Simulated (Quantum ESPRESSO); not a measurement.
# ZrN: electrical resistivity against temperature

ZrN in the cubic space group Fm3̄m; a = 4.596 Å. Computed with PBE in Quantum ESPRESSO: phonons by linear response on 3 × 3 × 3 wavevectors and couplings interpolated to a 20 × 20 × 20 mesh.

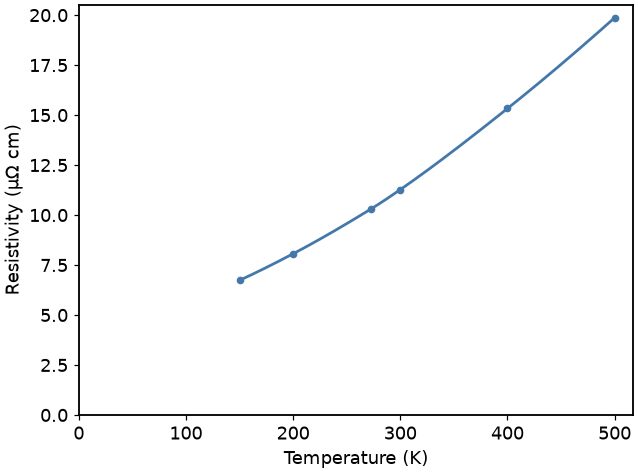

At 300 K scattering by phonons gives 11.3 μΩ cm. Above room temperature the resistivity rises as T to the power 1.11, almost in proportion to T. Impurities, defects and surfaces, which add to the resistivity of a real sample, are left out.

Measured cost of this study's runs, whether or not they are used above (PBE, ZrN, 2 atoms, k-mesh 9×9×9, cutoff 1142.9 eV), all on 8 MPI ranks of Arm Neoverse V2, shared host:

| program | run | q-mesh | fine q-mesh | dense mesh | wall time |
| --- | --- | --- | --- | --- | --- |
| Quantum ESPRESSO's pw.x | SCF | – | – | – | 4.3 s |
| Quantum ESPRESSO's ph.x | phonons by linear response | 3×3×3 | – | – | 6.1 min |
| Quantum ESPRESSO's epw.x | resistivity from the Boltzmann equation | 3×3×3 | 10×10×10 | 20×20×20 | 2.2 min |

Each time is that of one step. Some steps read the files of earlier runs, which need not all be listed here.

[This study's Quantum ESPRESSO runs used version 7.5.]
